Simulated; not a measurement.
Si8HO16: geometry relaxation (part 2 of 2)

Continued. System: Si8HO16 (defect cell, 25 atoms in the cell). Method: DFT PBE-D3(BJ), scalar-relativistic, plane waves, PAW, PAW set soft_1, spin-polarised; cutoff 420 eV, 2×2×2 k-mesh, Fermi–Dirac smearing of 0.05 eV, collinear spins. The structure derives from an entry of the Crystallography Open Database. It belongs to a series of runs on one base structure; here: start relaxed.

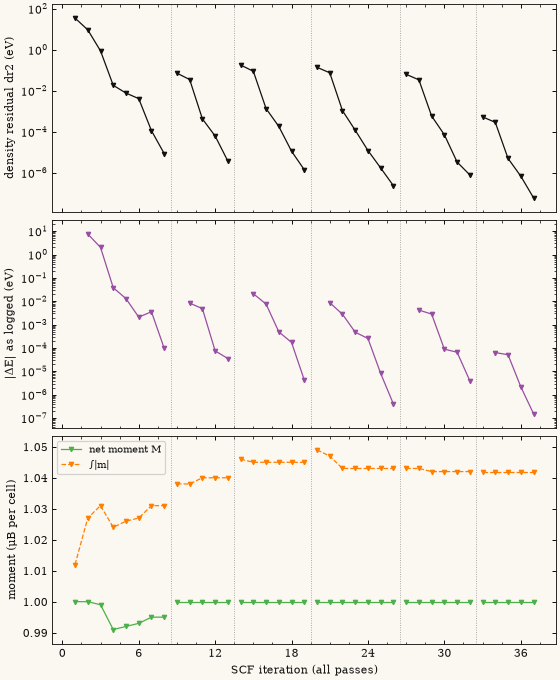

*Convergence of the self-consistent field: density residual dr2, size of the energy change and magnetic moment against the SCF iteration. The dotted lines part the SCF passes of the relaxation: geometry steps, rejected trials and re-solves on a re-selected basis.*

The 6 passes take 5 to 8 iterations each, 37 in all. The net moment stays at 1.0 μB per cell.

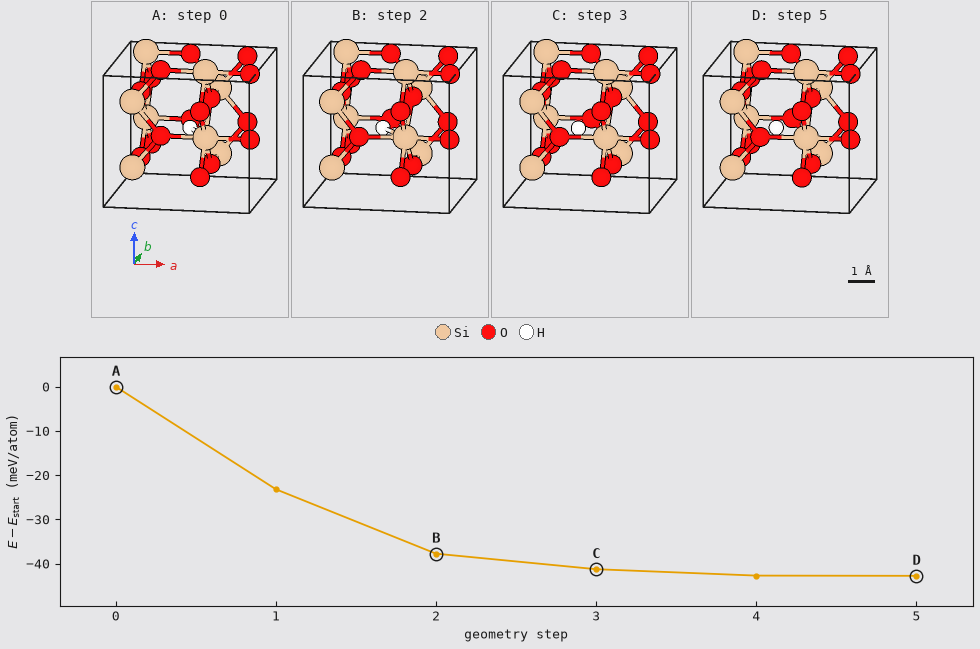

*Frames of the relaxation (ball-and-stick view of the cell of the calculation (origin shifted), seen slightly off an axis) above the curves, on which the letters mark them (the first geometry is step 0 here and step 1 in the log).*

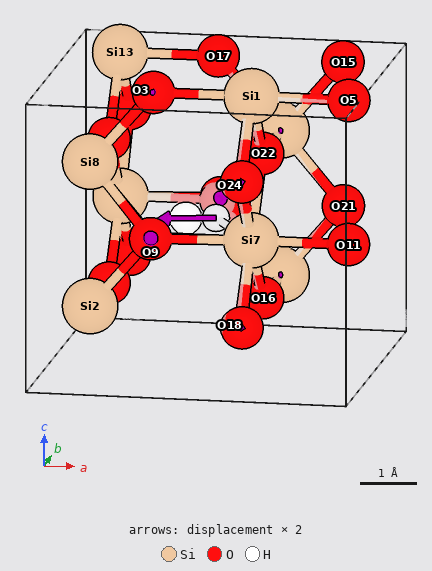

*Start (faint) and end (solid) with the displacements as pink arrows, magnified 2 times (ball-and-stick view of the cell of the calculation (origin shifted), seen slightly off an axis).*

After 5 geometry steps the energy has fallen by 42.7 meV per atom. The largest force component goes from 3 to 0.011 eV/Å. H25 moves most: 0.57 Å. By element the largest moves are H 0.57 Å, O 0.20 Å, Si 0.04 Å. The lattice vectors keep their values. Distances before and after: Si7–H25 1.622 → 2.057 Å, Si19–O23 1.781 → 1.802 Å, Si14–O18 1.781 → 1.762 Å, O12–Si19 1.742 → 1.758 Å. Among the angles that change: O21–Si19–O23 180.0° → 173.6°, O16–Si14–O23 90.0° → 95.3°, O18–Si14–O23 90.0° → 85.7°. (Atoms are counted from 1 in the order of the input.)

```
SCF converged after 5 iterations
Magnetization: 1.0000 μB (65.0000 up, 64.0000 down)
Absolute magnetization: 1.0420 μB (∫|ρ↑−ρ↓|, with the PAW one-centre terms)
Spin contamination: 0.0019 ħ² per cell (⟨S²⟩ above its minimum at these occupations)
Per-site moments (μB) at R_I (Å): [(0.0024837058659743527, 0.7153053774952463), (0.0003804371535721177, 0.7158555218582647), (-0.00014027277177960853, 0.7227744297930819), (0.0011055163214563723, 0.7152981149323866), (0.0028651097008056247, 0.7158555218582647), (0.022751584798525733, 0.7186451213180841), (0.00018160393426042224, 0.7218446267762301), (0.0003805266787687066, 0.7158598748929174), (0.08842651256230732, 0.6969636593388392), (0.0011056133452121762, 0.7152967248425856), (-0.00036060329263829546, 0.7202019666740542), (0.022752005885551197, 0.7186449381677044), (0.0024786746418524064, 0.7152967248425856), (0.00038030703437412684, 0.7158705573849412), (0.002861002775924954, 0.7158699354379142), (0.022819178490751914, 0.7186292837706025), (-0.00014054098692586743, 0.722763842590763), (0.0011044486323241107, 0.7153053774952463), (0.0001785720556964066, 0.721824971614654), (0.0003802275922091527, 0.7158699354379142), (-0.0003613486398457252, 0.7202152885351351), (0.02281889756217578, 0.7186281542739442), (0.08842307136319076, 0.6968676657800689), (0.0011043659281365498, 0.7153065043990813), (0.5071684717731966, 0.6968676657800689)]
Free energy (F): -14204.128518 eV
Harris-Foulkes:  -14204.128518 eV  (|F-HF|=3.13e-8)
Internal energy: -14204.128518 eV  (E = F + TS)
E sigma→0 (E₀):  -14204.128518 eV
Entropy (-TS):   -0.000000 eV (-0.000 meV/atom)
Fermi energy:    15.939040 eV
--- Per-component energies (eV) ---
  E_band       = 341.206887
  E_kinetic    = 3198.160998
  E_local      = -4662.571923  (includes V_loc(G=0)·N_el)
  E_nonlocal   = 1007.275257
  E_hartree    = 1718.948111
  E_xc         = -1639.447911
  E_vxc        = -1903.605428  (∫ρ·V_xc dr)
  E_paw        = -6719.123507  (= ΣΔE_a)
  E_vpaw       = -735.961262  (= ΣTr[D̂ρ^β])
  E_aug_tail   = 0.011979  (compensation charges beyond the density's cutoff)
  E_ewald      = -7101.144379
  E_disp       = -6.237143  (pairwise vdW)
  E_smearing   = -0.000000  (= −TS)
  E_closure    = 0.000000  (closes the sum)
  Σ components = -14204.128518   (vs F -14204.128518, Δ=0.00e0)
--- Forces (eV/Å), atoms counted from 1 ---
  atom   1  Si     0.00087159     0.00885246    -0.00002467
  atom   2  Si    -0.00631760    -0.00879251    -0.00114244
  atom   3  O     -0.00173479     0.00236848     0.00010576
  atom   4  O      0.00351852     0.00659460    -0.00176408
  atom   5  O     -0.00187896    -0.00596895    -0.00009042
  atom   6  O      0.00879965     0.00340405     0.00656319
  atom   7  Si     0.00984854    -0.01125193    -0.00007630
  atom   8  Si    -0.00542737    -0.00874596     0.00084405
  atom   9  O      0.00017105    -0.00920525    -0.00004679
  atom  10  O      0.00356060     0.00691895     0.00175708
  atom  11  O     -0.00076584    -0.00134693     0.00024079
  atom  12  O      0.00871132     0.00368996    -0.00633359
  atom  13  Si    -0.00179631    -0.00907539     0.00018411
  atom  14  Si     0.00495319     0.00861535    -0.00110121
  atom  15  O      0.00207422     0.00591747     0.00009568
  atom  16  O     -0.00848437    -0.00323959     0.00574561
  atom  17  O      0.00229755    -0.00254086     0.00004203
  atom  18  O     -0.00311277    -0.00652294    -0.00220964
  atom  19  Si    -0.01133872     0.01093950    -0.00038811
  atom  20  Si     0.00474144     0.00855766     0.00109140
  atom  21  O      0.00163619     0.00090555     0.00023386
  atom  22  O     -0.00832545    -0.00360533    -0.00583953
  atom  23  O      0.00071278     0.00896592     0.00011313
  atom  24  O     -0.00326516    -0.00661118     0.00204663
  atom  25  H      0.00045133     0.00105144    -0.00004637
  max |Σ_I F_I| component: 1.25e-4 eV/Å
--- Relaxed structure (6 steps of the walk, 6 accepted, 0 SCFs on fresh bases) ---
  F+E_penalty+E_count = -14204.12851815 eV   max|allowed force component| = 1.133e-2 eV/Å
  atoms:
    - { symbol: Si, position: [0.505584336306463, 0.5029345283302457, 0.00038494859614073967] }
    - { symbol: Si, position: [0.0027740902199085427, 0.4938466217173225, 0.24952480751032433] }
    - { symbol: O, position: [0.2006451894927274, 0.49531484455326236, 0.0003853381852421872] }
    - { symbol: O, position: [-0.004291195815025919, 0.19132757519257654, 0.24717344055597268] }
    - { symbol: O, position: [0.8095136025396953, 0.5026374144322957, 0.00038321239213205243] }
    - { symbol: O, position: [0.004427416220103397, 0.8008216463563564, 0.24971120733629484] }
    - { symbol: Si, position: [0.5044976148147415, 0.5002550923909057, 0.5003848937612211] }
    - { symbol: Si, position: [0.0027809173532055143, 0.4938425207366593, 0.7512455725392098] }
    - { symbol: O, position: [0.19711311693593678, 0.46492275752203494, 0.5003833026625244] }
    - { symbol: O, position: [-0.004286048890895233, 0.19132834417494346, 0.753594176519762] }
    - { symbol: O, position: [0.808494537092391, 0.5011218136858759, 0.5003845990928957] }
    - { symbol: O, position: [0.004430977401760627, 0.8008225443626187, 0.7510542960568275] }
    - { symbol: Si, position: [0.0024685684468882386, -0.004141103251772853, 0.00038310391063055857] }
    - { symbol: Si, position: [0.5052745521603633, 0.004955680064115953, 0.24952038333725005] }
    - { symbol: O, position: [0.6985463642226273, -0.003843574042653619, 0.0003807182700893618] }
    - { symbol: O, position: [0.5036523903691432, 0.697973049899888, 0.24970254617768267] }
    - { symbol: O, position: [0.3074134022849448, 0.0034735987239055133, 0.00038359362128930315] }
    - { symbol: O, position: [0.512348798398209, 0.3074655430133504, 0.247179243353071] }
    - { symbol: Si, position: [0.0035406284810386678, -0.001445022446908554, 0.5003847492478949] }
    - { symbol: Si, position: [0.5052714441393213, 0.00495594180153297, 0.7512443519128783] }
    - { symbol: O, position: [0.699559121247818, -0.0023401309168137874, 0.5003827653701982] }
    - { symbol: O, position: [0.5036486969564301, 0.6979710560747469, 0.7510661826358837] }
    - { symbol: O, position: [0.3109368873818994, 0.03385802506756416, 0.5003811696520122] }
    - { symbol: O, position: [0.5123449010173092, 0.3074652479897743, 0.7535901232765186] }
    - { symbol: H, position: [0.2540938912229954, 0.7493969845681733, 0.5003834740260535] }
```

Trajectory as extended XYZ (Å, eV, eV/Å), 4 of the 6 frames kept, from step=1 to step=6
```
25
Lattice="-4.1180 -4.1180 0.0000 4.1180 -4.1180 0.0000 0.0000 0.0000 5.2980" Properties=species:S:1:pos:R:3:forces:R:3 step=1 energy=-14203.06008
Si    0.0000   -4.1180    0.0000    0.1098  -0.2569   0.0860
Si    2.0590   -2.0590    1.3245   -0.0232   0.1459  -0.0202
O     1.2593   -2.8587    0.0000   -0.2228  -0.2283  -0.0122
O     0.7997   -0.7997    1.3245    0.1303  -0.1762   0.0131
O    -1.2593   -5.3773    0.0000   -0.0236   0.1127  -0.0042
O     3.3183   -3.3183    1.3245   -0.2704   0.1705   0.0776
Si    0.0000   -4.1180    2.6490    0.0108  -0.2419  -0.1230
Si    2.0590   -2.0590    3.9735   -0.0286   0.1755   0.0270
O     1.2593   -2.8587    2.6490   -0.4435   2.5140  -0.0372
O     0.7997   -0.7997    3.9735    0.1316  -0.1789  -0.0155
O    -1.2593   -5.3773    2.6490    0.2774   0.2299   0.0106
O     3.3183   -3.3183    3.9735   -0.2707   0.1725  -0.0741
Si    0.0000    0.0000    0.0000    0.0925   0.0009   0.0087
Si   -2.0590   -2.0590    1.3245   -0.1859  -0.3648  -0.4681
O    -2.8587   -2.8587    0.0000   -0.2385  -0.2686  -0.0139
O     0.7997   -4.9177    1.3245   -0.8104  -0.9525  -2.5893
O    -1.2593   -1.2593    0.0000    0.2690   0.2796  -0.0144
O    -0.7997   -3.3183    1.3245   -0.3195   0.3658   0.0642
Si    0.0000    0.0000    2.6490    0.3903   0.1250  -0.0112
Si   -2.0590   -2.0590    3.9735   -0.1140  -0.5099   0.5085
O    -2.8587   -2.8587    2.6490   -0.1655  -0.1567   0.0117
O     0.7997   -4.9177    3.9735   -1.0769  -1.1385   3.0415
O    -1.2593   -1.2593    2.6490    1.8698  -0.8999  -0.0259
O    -0.7997   -3.3183    3.9735   -0.2976   0.3457  -0.0691
H     1.5819   -4.4709    2.6998    1.2100   0.7354  -0.3704
25
Lattice="-4.1180 -4.1180 0.0000 4.1180 -4.1180 0.0000 0.0000 0.0000 5.2980" Properties=species:S:1:pos:R:3:forces:R:3 step=3 energy=-14204.00336
Si   -0.0119   -4.1359    0.0018    0.0060   0.1569  -0.0016
Si    2.0406   -2.0304    1.3219    0.0876   0.0924  -0.0972
O     1.2369   -2.8608    0.0001   -0.0441  -0.0748  -0.0079
O     0.8026   -0.7748    1.3134   -0.0029   0.0725  -0.0239
O    -1.2742   -5.3743    0.0009   -0.1343  -0.0737   0.0096
O     3.2750   -3.3227    1.3363   -0.0392   0.0344  -0.0174
Si    0.0423   -4.1396    2.6500   -0.0898  -0.1980   0.0019
Si    2.0406   -2.0301    3.9768    0.0879   0.0995   0.0987
O     1.1590   -2.7086    2.6485   -0.2737   0.1021  -0.0020
O     0.8028   -0.7748    3.9856   -0.0020   0.0749   0.0234
O    -1.2436   -5.3658    2.6494   -0.0293  -0.0395  -0.0031
O     3.2757   -3.3220    3.9632   -0.0270   0.0376   0.0257
Si   -0.0240    0.0053    0.0007   -0.0143  -0.0328   0.0026
Si   -2.0531   -2.0960    1.3147    0.0801  -0.0503   0.0465
O    -2.8635   -2.8940    0.0013    0.0070  -0.0460   0.0077
O     0.7725   -4.9894    1.2648    0.1082  -0.0038   0.3648
O    -1.2458   -1.2773    0.0004    0.0300   0.0266  -0.0033
O    -0.8021   -3.3417    1.3250   -0.0708  -0.0530  -0.0693
Si   -0.0012    0.0013    2.6495    0.1018  -0.0214  -0.0027
Si   -2.0527   -2.0982    3.9853    0.0707  -0.0432  -0.0422
O    -2.8698   -2.8651    2.6497   -0.0656  -0.0231  -0.0037
O     0.7674   -4.9958    4.0389    0.0646  -0.0253  -0.3072
O    -1.1699   -1.3526    2.6495   -0.1498  -0.0211   0.0002
O    -0.8020   -3.3420    3.9750   -0.0543  -0.0627   0.0679
H     1.7803   -4.2737    2.6795    0.3535   0.0726  -0.0676
25
Lattice="-4.1180 -4.1180 0.0000 4.1180 -4.1180 0.0000 0.0000 0.0000 5.2980" Properties=species:S:1:pos:R:3:forces:R:3 step=4 energy=-14204.09107
Si   -0.0109   -4.1455    0.0029    0.0559  -0.0085  -0.0137
Si    2.0280   -2.0328    1.3210   -0.0490  -0.1153   0.1100
O     1.2227   -2.8650    0.0019   -0.0283  -0.0226   0.0085
O     0.8001   -0.7694    1.3121    0.0457   0.0011  -0.0481
O    -1.2773   -5.3864    0.0028    0.0662   0.0022  -0.0029
O     3.2712   -3.3183    1.3340    0.1030   0.0243  -0.1025
Si    0.0153   -4.1502    2.6513   -0.0067   0.0798   0.0308
Si    2.0281   -2.0324    3.9815   -0.0442  -0.1302  -0.1166
O     1.1177   -2.7058    2.6508   -0.1608  -0.0418   0.0250
O     0.8007   -0.7688    3.9905    0.0426  -0.0029   0.0477
O    -1.2582   -5.3801    2.6512   -0.0009   0.0196  -0.0008
O     3.2713   -3.3182    3.9685    0.0878   0.0129   0.0902
Si   -0.0304    0.0067    0.0023   -0.0806   0.0471  -0.0036
Si   -2.0532   -2.1050    1.3187    0.0712   0.0677   0.0803
O    -2.8743   -2.8876    0.0030    0.0146   0.0982  -0.0036
O     0.7848   -4.9810    1.2953   -0.0267   0.1414   0.2015
O    -1.2465   -1.2831    0.0023   -0.0280  -0.0073   0.0041
O    -0.8222   -3.3642    1.3201   -0.0178  -0.0173  -0.0460
Si   -0.0026    0.0000    2.6512   -0.1871  -0.0239   0.0077
Si   -2.0528   -2.1059    3.9846    0.0533   0.0934  -0.0882
O    -2.8768   -2.8715    2.6513   -0.0113  -0.0130   0.0025
O     0.7824   -4.9834    4.0098    0.0354   0.1831  -0.2805
O    -1.1621   -1.3748    2.6514    0.0384  -0.3541   0.0142
O    -0.8213   -3.3642    3.9828   -0.0365  -0.0130   0.0466
H     1.9481   -4.1721    2.6406    0.0642  -0.0210   0.0375
25
Lattice="-4.1180 -4.1180 0.0000 4.1180 -4.1180 0.0000 0.0000 0.0000 5.2980" Properties=species:S:1:pos:R:3:forces:R:3 step=6 energy=-14204.12852
Si   -0.0109   -4.1531    0.0020    0.0009   0.0089   0.0000
Si    2.0222   -2.0451    1.3220   -0.0063  -0.0088  -0.0011
O     1.2134   -2.8660    0.0020   -0.0017   0.0024   0.0001
O     0.8056   -0.7702    1.3095    0.0035   0.0066  -0.0018
O    -1.2637   -5.4034    0.0020   -0.0019  -0.0060  -0.0001
O     3.2796   -3.3160    1.3230    0.0088   0.0034   0.0066
Si   -0.0175   -4.1376    2.6510    0.0098  -0.0113  -0.0001
Si    2.0222   -2.0451    3.9801   -0.0054  -0.0087   0.0008
O     1.1028   -2.7263    2.6510    0.0002  -0.0092   0.0000
O     0.8055   -0.7702    3.9925    0.0036   0.0069   0.0018
O    -1.2658   -5.3930    2.6510   -0.0008  -0.0013   0.0002
O     3.2795   -3.3160    3.9791    0.0087   0.0037  -0.0063
Si   -0.0272    0.0069    0.0020   -0.0018  -0.0091   0.0002
Si   -2.0603   -2.1011    1.3220    0.0050   0.0086  -0.0011
O    -2.8924   -2.8608    0.0020    0.0021   0.0059   0.0001
O     0.8002   -4.9483    1.3229   -0.0085  -0.0032   0.0057
O    -1.2516   -1.2802    0.0020    0.0023  -0.0025   0.0000
O    -0.8437   -3.3760    1.3096   -0.0031  -0.0065  -0.0022
Si   -0.0205   -0.0086    2.6510   -0.0113   0.0109  -0.0004
Si   -2.0603   -2.1011    3.9801    0.0047   0.0086   0.0011
O    -2.8904   -2.8711    2.6510    0.0016   0.0009   0.0002
O     0.8002   -4.9483    3.9791   -0.0083  -0.0036  -0.0058
O    -1.1410   -1.4199    2.6510    0.0007   0.0090   0.0001
O    -0.8437   -3.3760    3.9925   -0.0033  -0.0066   0.0020
H     2.0397   -4.1324    2.6510    0.0005   0.0011   0.0000
```

Key numbers

- outcome: converged
- electrons treated: 129
- free energy: −14204.1285 eV
- Fermi energy: 15.939 eV
- net moment of the cell: 1.00 μB
- integrated absolute moment: 1.04 μB
- final volume: 179.69 Å³
- largest force (length of the vector) at the end: 0.016 eV/Å
- hardware: 2 threads of Arm Neoverse V2, 24 GiB of memory available, shared host
- wall time: 34 s (CPU time 68 s)
- peak memory: 0.57 GiB

Notes

The k-point mesh may be coarse for a cell of this size, so the results may not be converged.
